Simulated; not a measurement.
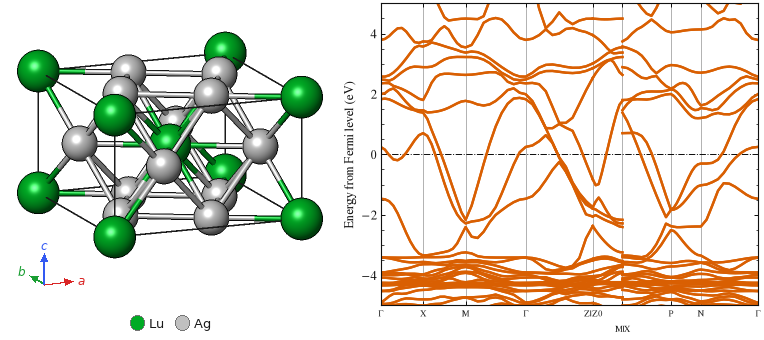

Band structure of LuAg4, space group I4/m (No. 87), 5 atoms in the cell, LuAg4 type, beside the structure. Level of theory: DFT PBEsol, spin-orbit coupling, plane waves, PAW, 8×8×8 k mesh, 420 eV cutoff, Gaussian smearing of 0.05 eV. Energies are counted from the Fermi level.

A metal: 6 spinor bands cross the Fermi level along this path (the two partners of a degenerate pair count as two). Bands cross the Fermi level on Γ–X, X–M, M–Γ, Γ–Z, Z0–M, X–P and N–Γ, and not on P–N. At P the nearest levels lie 1.83 eV below and 2.00 eV above the Fermi level.

The PBEsol single point with spin-orbit coupling behind this (5 atoms in its input) took 2.5 min of wall time on 8 threads of Arm Neoverse V1, with a peak memory of 3 GiB. The host was shared with other jobs. The program was a development build.
